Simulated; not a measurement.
# Na_i (void) in MgF2 (P4_2/mnm), charge 0, part 2 of 2

Aim: the structure, spin and electronic states of Na_i (void) in MgF2 (P4_2/mnm) with charge 0. The model is a cell of 72 host atoms with 1 Na put in.

Plane-wave PAW DFT, PBEsol; relaxation and single points of a defect supercell.

So far: Set-up; Relaxation, PBEsol.

## 3. Single point on the relaxed structure

Level of this step: plane-wave PAW DFT, PBEsol; single point of a neutral defect supercell on the structure relaxed with PBEsol; PAW set soft_1.

Defect states can disperse in a cell of this size, so the energy is taken again at a 2×2×2 shifted mesh, on the relaxed structure. This run also reports how far each state near the gap is spread, and the spin density at the nuclei.

The sampling is now a 2×2×2 shifted mesh.

q0_M1.point/input.yaml

```yaml
crystal:
  checkpoint: "../q0_M1.relax.run"
  host: checkpoint
basis:
  ecutwfc: 420
  xc_grid: 2
hamiltonian:
  xc: pbesol
  pseudopotentials: { kind: paw, paw: { folder: soft_1 }, xc_functional: pbe }
kpoints:
  mp_grid: { grid: [2, 2, 2], shift: [0.5, 0.5, 0.5] }
magnetization:
  spin_polarized: true
  initial_magnetization: 1
  spin_locking: { lock_magnetization: hard }
scf:
  occupations: { method: fermi_dirac, width: 0.01 }
  max_iter: 80
output:
  forces: true
  eigenvalues: true
  charged_corrections:
    epsilon: [2.03, 2.03, 2.06]
    static_epsilon: [5.73, 5.73, 4.84]
    defect_position: [0.0, 0.25, 0.25]
  eigenstates: { localisation: true }
  populations: true
  efg: {}
  band_densities: [{ bands: [v1, v1] }, { bands: [c1, c1] }]
  write_density: true
  write_potential: true
  volumetric_format: npy
  elf: true
checkpoint:
  read: "../q0_M1.relax.run"
  write: "../q0_M1.point.run"
  compress: false
  write_wavefunctions: false
  write_every: 100000
```

Started as:

```console
$ dft run input.yaml --threads 4 --pin off --max-ram 7536MiB --backend cpu --events-out ev --progress --plain --runs-dir out
```

Numbers of over 12 decimals in the logs are rounded to 6 here.

What it wrote:

```text
[...]
crystal.checkpoint: the structure is that of <dir>, a `relax` run, at its step 8: its result, under pbesol at a charge of 0 e; 73 atoms read, 0 with a starting moment; crystal.structure_sha256 for this input is
[...]
Crystal: 73 atoms, lattice volume = 791.292 Å³
Basis set: ecut = 420 eV, 15483 PW (Γ), exchange–correlation on 128×128×128 points (8 copies of the dense FFT grid, shifted against one another)
Bands: 366, of which v1, the nominal top of the filled ones, is band 293 counted from 1 (292 counted from 0)
Symmetry: 1 space group operations
[...]
k-points: 4 of 8 (time reversal used)
[...]
Stability of the state it starts from, as read at its close in the collinear treatment: not read negative (Ritz values of 1 − χ₀K, real part plus size of imaginary part, from 1.0 to 1.2, by its mixing steps under no symmetry); [...]
Starting moments: Σ|m| = 1 μB on 73 of 73 sites; this step starts from the density that it was given
[...]
iter 1 solved again at ethr=6.99e-8 eV; its pass at ethr=3.10e-3 eV (dr2=4.09e-4 eV) is discarded
[...]
SCF iter   5: F=-85903.220511 eV  HF=-85903.220511 eV  |F-HF|=8.82e-9  |Δ(HF+E_count)|=   9.95e-8  Δρ=8.38e-7 (↑8.38e-7 ↓8.22e-7)  dr2=2.23e-8  dr2_m=2.67e-10  M=1.000 μB ∫|m|=1.014 μB  ethr=1.71e-11  ⟨swp⟩=11.2  Hψ=18937  notcnv=0
SCF 1 converged in 5 iterations: F = -85903.220511 eV  dr2 = 2.23e-8
[...]
SCF converged after 5 iterations
Magnetization: 1.0000 μB (293.0000 up, 292.0000 down)
Absolute magnetization: 1.0154 μB (∫|ρ↑−ρ↓|, with the PAW one-centre terms)
[...]
Per-site moments (μB) at R_I (Å): [(0.0054848, 0.792954), (0.00475132, 0.803874), (0.00279649, 0.798003), [... 70 left out ...]
Free energy (F): -85903.220511 eV
[...]
Internal energy: -85903.220511 eV  (E = F + TS)
E sigma→0 (E₀):  -85903.220511 eV
Fermi energy:    9.742765 (↑ 10.304753, ↓ 6.038870) eV
[...]
--- Forces (eV/Å), atoms counted from 1 ---
  atom   1  Mg    -0.00231199     0.00082954    -0.00198639
  atom   2  Mg     0.00036491    -0.00160002     0.00159067
  [... 2 atoms left out ...]
  atom   5  F     -0.00180648     0.00250594     0.00008959
  atom   6  F     -0.00113568     0.00006574     0.00080594
  [... 1 atom left out ...]
  atom   8  Mg     0.00045397     0.00342126    -0.00106680
  [... 2 atoms left out ...]
  atom  11  F     -0.00033439    -0.00296575     0.00167508
  [... 14 atoms left out ...]
  atom  26  Mg    -0.00048353    -0.00246748    -0.00014902
  [... 10 atoms left out ...]
  atom  37  Mg     0.00300531    -0.00082649     0.00339481
  [... 2 atoms left out ...]
  atom  40  F      0.00095301    -0.00097679     0.00151618
  [... 4 atoms left out ...]
  atom  45  F     -0.00006649     0.00098972     0.00084073
  [... 27 atoms left out ...]
  atom  73  Na    -0.00081058    -0.00036776    -0.00205834
  max |Σ_I F_I| component: 1.20e-5 eV/Å
--- PAW observables at the nuclei: V_zz in 10²¹ V/m², potentials from the cell's mean, atoms counted from 1 ---
  atom   1  Mg V_zz =    +1.199036   η = 0.6685   by run symmetry: allowed
            electrostatic potential = -1099.932753 V   contact ρ = 7791.259609 e/Å³   contact ρ_s (e/Å³): all electrons +0.654212, valence +0.653987
  [... 6 lines on atoms farther from the defect left out ...]
  atom   5  F  V_zz =    -4.869163   η = 0.5125   by run symmetry: allowed
[...]
atom   6  F  V_zz =    -4.483231   η = 0.5578   by run symmetry: allowed
[...]
atom   8  Mg V_zz =    +0.778647   η = 0.9773   by run symmetry: allowed
[...]
atom  11  F  V_zz =    -4.867307   η = 0.5126   by run symmetry: allowed
[...]
atom  26  Mg V_zz =    +0.779515   η = 0.9731   by run symmetry: allowed
[...]
atom  37  Mg V_zz =    +1.198760   η = 0.6691   by run symmetry: allowed
[...]
atom  40  F  V_zz =    -4.484036   η = 0.5580   by run symmetry: allowed
[...]
atom  45  F  V_zz =    -4.867179   η = 0.5132   by run symmetry: allowed
[...]
atom  73  Na V_zz =    -1.664001   η = 0.1961   by run symmetry: allowed
[...]
--- Band table (eV; the first three rows and the last of 8) ---
[...]
[... further k-points left out ...]
--- Löwdin populations: 73 sites ---
  site symbol       q [e]    m [muB]
     0     Mg      8.3821     0.0397
     1     Mg      8.3759     0.0343
  [... 2 atoms left out ...]
     4      F      7.7660     0.0066
     5      F      7.7635     0.0070
  [... 1 atom left out ...]
     7     Mg      8.3760     0.0344
  [... 2 atoms left out ...]
    10      F      7.7660     0.0066
  [... 14 atoms left out ...]
    25     Mg      8.3759     0.0344
  [... 10 atoms left out ...]
    36     Mg      8.3821     0.0397
  [... 2 atoms left out ...]
    39      F      7.7635     0.0070
  [... 4 atoms left out ...]
    44      F      7.7660     0.0066
  [... 27 atoms left out ...]
    72     Na      8.3243     0.0742
  spilling = 0.004302 (of n_electrons = 585.000000)
--- Band densities, each state counted as filled ---
  window                                       electrons  max residual (eV)  cut levels
  bands: [v1, v1]                    1.000000 + 1.000000             1.3e-4           0
  bands: [c1, c1]                    1.000000 + 1.000000             2.1e-4           0
```

The job ended after 3.3 min (4 threads of Arm Neoverse V1, shared host; peak memory 5.3 GiB; 13 min of CPU time).

In the SCF lines HF is the Harris–Foulkes energy and dr2 the Hartree energy of the density residual, in eV; the loop may stop once dr2 is under the threshold and the program's other checks hold. Hψ counts applications of the Hamiltonian.

Under PBEsol at a 2×2×2 shifted mesh the largest force component on this structure is 0.00 eV/Å.

States next to the filling edge at the first k-point, on the run's own zero (eigenstates.tsv). The participation number counts the atoms that a state is spread over, of 73; bands count from 0.

| spin | band | energy (eV) | occupation | participation | largest share on | share |
| --- | --- | --- | --- | --- | --- | --- |
| down | 286 | 2.004 | 1.00 | 25.1 | F54 | 0.09 |
| down | 287 | 2.026 | 1.00 | 27.3 | F69 | 0.06 |
| down | 288 | 2.076 | 1.00 | 25.7 | F60 | 0.08 |
| down | 289 | 2.085 | 1.00 | 25.2 | F69 | 0.07 |
| down | 290 | 2.122 | 1.00 | 25.0 | F71 | 0.07 |
| down | 291 | 2.299 | 1.00 | 33.9 | F71 | 0.05 |
| down | 292 | 9.779 | 0.00 | 68.7 | F11 | 0.02 |
| down | 293 | 10.994 | 0.00 | 59.3 | F6 | 0.03 |
| down | 294 | 11.039 | 0.00 | 58.1 | F4 | 0.03 |
| down | 295 | 11.119 | 0.00 | 62.3 | F18 | 0.03 |
| down | 296 | 12.032 | 0.00 | 60.0 | F28 | 0.03 |
| up | 287 | 2.019 | 1.00 | 27.3 | F69 | 0.06 |
| up | 288 | 2.068 | 1.00 | 25.5 | F60 | 0.08 |
| up | 289 | 2.078 | 1.00 | 24.8 | F69 | 0.07 |
| up | 290 | 2.115 | 1.00 | 24.9 | F71 | 0.07 |
| up | 291 | 2.292 | 1.00 | 33.8 | F71 | 0.05 |
| up | 292 | 9.706 | 1.00 | 68.1 | F11 | 0.02 |
| up | 293 | 10.923 | 0.00 | 59.1 | F6 | 0.03 |
| up | 294 | 10.971 | 0.00 | 57.6 | F4 | 0.04 |
| up | 295 | 11.052 | 0.00 | 61.5 | F18 | 0.03 |
| up | 296 | 11.966 | 0.00 | 59.5 | F28 | 0.03 |
| up | 297 | 12.045 | 0.00 | 56.1 | F18 | 0.04 |

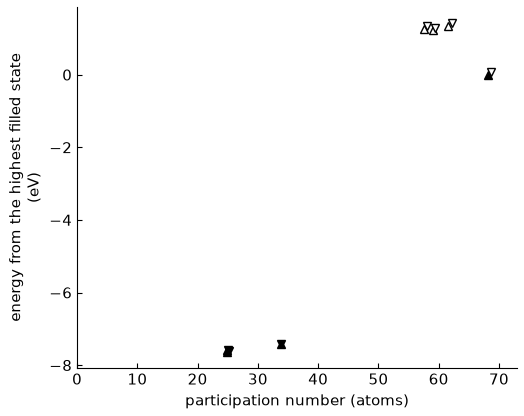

States next to the filling edge at the first k-point: energy against spread. Filled marks are occupied, open marks empty; triangles up and down are the spins.

Under PBEsol at the first k-point of a 2×2×2 shifted mesh, the highest filled state is spin up, spread over 68 of 73 atoms, and the lowest empty one, 0.07 eV above it, is spin down, spread over 69 of 73 atoms.

Löwdin populations of the atoms near the centre, and their excess over far atoms of the same element, which can also hold differences between inequivalent host sites (the log counts sites from 0):

| atom | distance from the centre (Å) | electrons | excess |
| --- | --- | --- | --- |
| Na73 | 0.76 | 8.324 | - |
| F11 | 1.76 | 7.766 | -0.012 |
| F45 | 1.78 | 7.766 | -0.012 |
| F6 | 2.15 | 7.763 | -0.015 |
| F40 | 2.16 | 7.763 | -0.015 |
| Mg8 | 2.57 | 8.376 | 0.010 |
| Mg26 | 2.58 | 8.376 | 0.010 |
| Mg1 | 2.71 | 8.382 | 0.016 |

The atoms' spheres hold 0.21 of the 1 μB, none over 0.01 μB.

Isotropic hyperfine couplings from the contact spin densities (Fermi contact term with core polarisation, no dipolar part), the largest:

| atom | isotope | distance from the centre (Å) | contact spin density (e/Å³) | A (MHz) |
| --- | --- | --- | --- | --- |
| F11 | 19F | 1.76 | 0.768 | 479.1 |
| F39 | 19F | 2.74 | 0.768 | 479.0 |
| F45 | 19F | 1.78 | 0.768 | 478.8 |
| F5 | 19F | 2.74 | 0.768 | 478.8 |
| F6 | 19F | 2.15 | 0.722 | 450.2 |
| F40 | 19F | 2.16 | 0.722 | 450.0 |
| F18 | 19F | 4.14 | 0.555 | 345.9 |
| F46 | 19F | 2.82 | 0.555 | 345.8 |
| F12 | 19F | 2.82 | 0.555 | 345.7 |
| F52 | 19F | 4.15 | 0.554 | 345.4 |

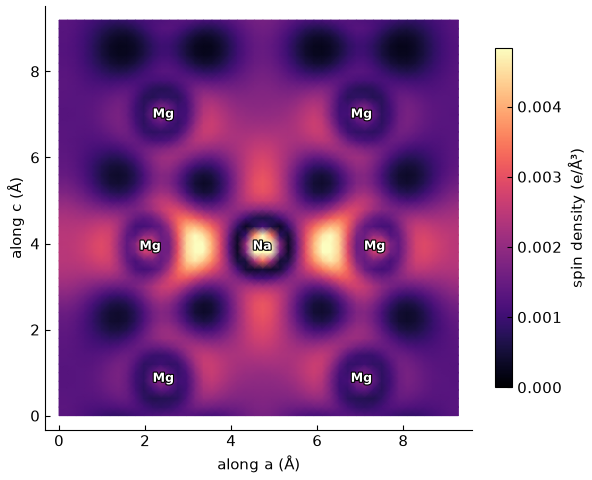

Spin density in the ac plane at fractional y = 0.250, through the centre, with atoms of Mg and Na within 0.45 Å of it.

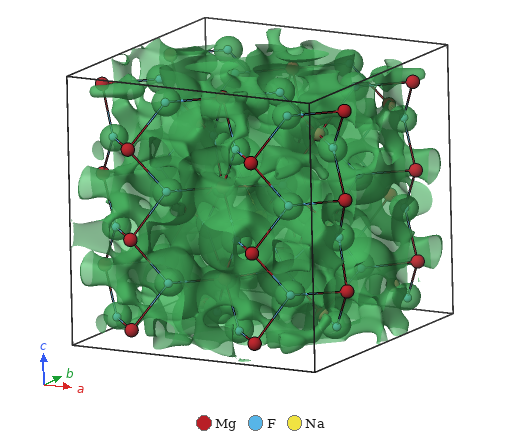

Surface of spin density = 0.0013 e/Å³, which holds about 70 % of the integral of its size.

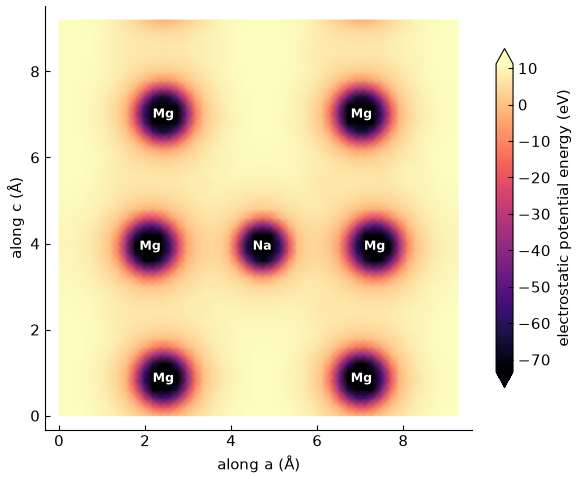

Electrostatic potential energy in the ac plane at fractional y = 0.250, through the centre, with atoms of Mg and Na within 0.45 Å of it. With pseudopotentials it is smooth inside the atoms' cores, unlike the true potential.

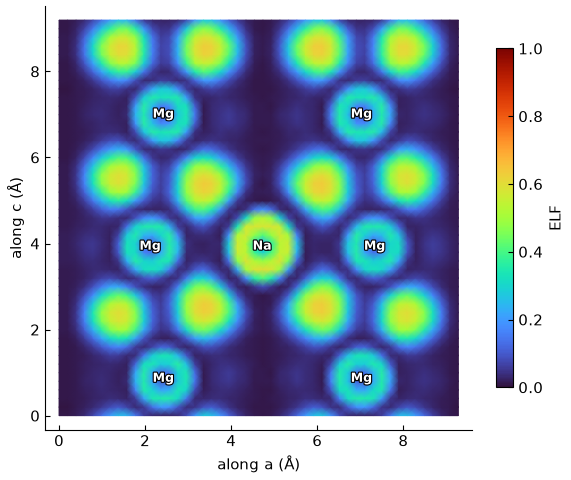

ELF in the ac plane at fractional y = 0.250, through the centre, with atoms of Mg and Na within 0.45 Å of it. It is the smooth field of the valence electrons, not physical close to the nuclei.

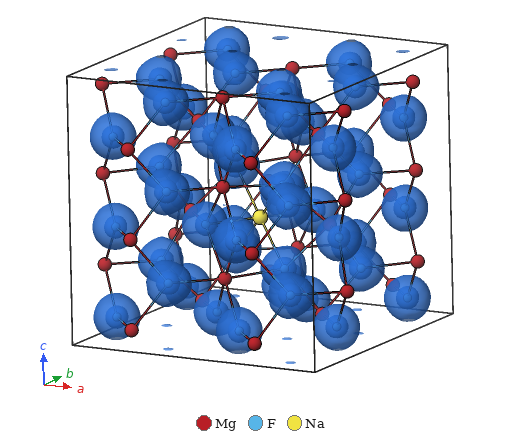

Surface of ELF = 0.75.

From the caveats of place-levels on the PBEsol run of this state at a 2×2×2 shifted mesh, each cut to its opening words:

- charge 0 (1 μB): a band-filling correction moves a carrier to the host's band edge, which changes its energy by -0.045 eV
- charge 0 (1 μB): its displacements don't fall off away from the defect: farther atoms stand 0.038 Å off the host's places
- charge 0 (1 μB): flagged: stability check not made

## 4. Summary of results

| Item | Value |
| --- | --- |
| charge | 0 |
| total moment | 1.00 μB, locked in the input |
| energy gained in the first finished relaxation of this state as set up | 2.93 eV, from the start as set up |
| largest displacement from the places given at the start | 0.75 Å |
| neighbours of Na73 | F 2.02, F 2.02, F 2.18, F 2.18, F 2.18, F 2.18 Å |
| highest filled state at the first k-point | spin up, spread over 68 of 73 atoms |
| lowest empty state at the first k-point | 0.07 eV above it, spin down, spread over 69 of 73 atoms |

**Reading.** At charge 0 the cell relaxes by 2.93 eV from its start (a figure that depends in part on that start) in its first finished relaxation; after the last one (PBEsol) atoms stand up to 0.75 Å from the places given at the start; at the first k-point the highest filled state is spread over 68 of 73 atoms and the lowest empty one lies 0.07 eV above it. place-levels (PBEsol) holds charge 0 at 1 μB, and puts (+1/0) at 6.94 eV (with band filling) above the valence top, with a gap of 6.89 eV. The energy fell by 2.933 eV from the randomly displaced start; against the sites as typed, Na73 ends farthest off, by 0.75 Å, once the mean shift is taken out. Na73 ends 0.76 Å from where it was put, so the defect's name tells the start alone. Under PBEsol at a 2×2×2 shifted mesh, the place-levels run that reads this state adds a band-filling term of -0.04 eV, which it does where it finds carriers beyond a band edge of the host. Under PBEsol the spin or a carrier reads as spread out; as far as it is, those hyperfine couplings shrink as the cell grows and aren't those of a centre alone. Limits: PBEsol makes the gap too small and tends to spread out bound carriers.

[Logs are printed without paths, hosts, clocks, repeated set-up lines and the standing remarks that a program may print on its own settings, such as how far it seeks lower states.]

[Hosts, paths, dates, database ids (printed as entryN), source tags and the programs' standing remarks are cut or masked in the printed files.]

[A defect's name tells the site on which it was built; relaxed atoms can leave that site.]

[For some hosts the program warned that the k-mesh of the response run may be too coarse for force constants and the static dielectric constant; such warnings are not shown here.]
